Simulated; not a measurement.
# Spin waves in Y₂Fe₁₇

Y₂Fe₁₇ (space group R3̄m, No. 166), with a = 8.549 Å and c = 12.328 Å. Magnons computed with PBEsol, from exchange couplings between the atomic moments.

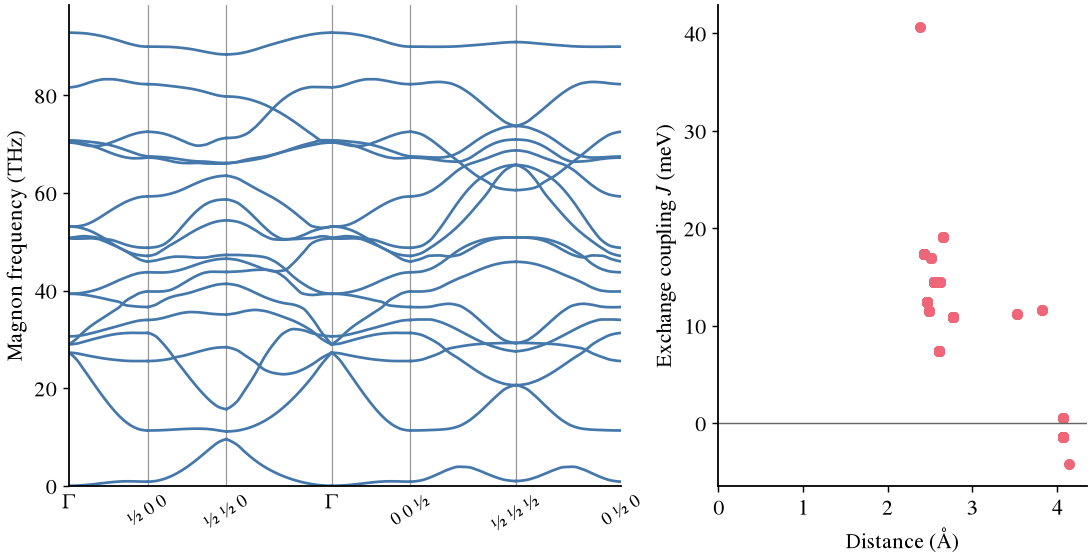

The order computed is ferromagnetic. It is the lowest of the few orders that were tried for this material, which needn't be the order found in nature. 17 branches, one for each magnetic atom of the cell, reach up to 92.85 THz, at Γ. From Γ towards (½, 0, 0) the lowest branch starts as the square of the wavevector, as it should in a ferromagnet; the stiffness in that direction is about 60 meV Å². The right-hand panel shows the strongest couplings. The largest, 40.6 meV between Fe atoms 2.38 Å apart, favours parallel moments. Energies are minus the sum of J e·e′ over all pairs, each counted twice, with unit vectors e. Points other than Γ are given in units of the reciprocal lattice vectors of the primitive cell, not of the conventional one whose lattice constants stand above. The calculation is adiabatic: no gap from magnetic anisotropy, and no damping, which in a metal can wash out the upper branches.

Whether Y₂Fe₁₇ takes this structure at room conditions isn't tested here.

Cost of the run (SCF, exchange couplings and bands, from a saved state, PBEsol, spin-polarised, Y2Fe17, 19 atoms, k-mesh 8×8×8, cutoff 420 eV): 18 min of wall time on 1 × NVIDIA GB200 (shared by up to 2 runs) with 32 threads of Arm Neoverse V2, shared host. The earlier runs whose files it reads are not counted.
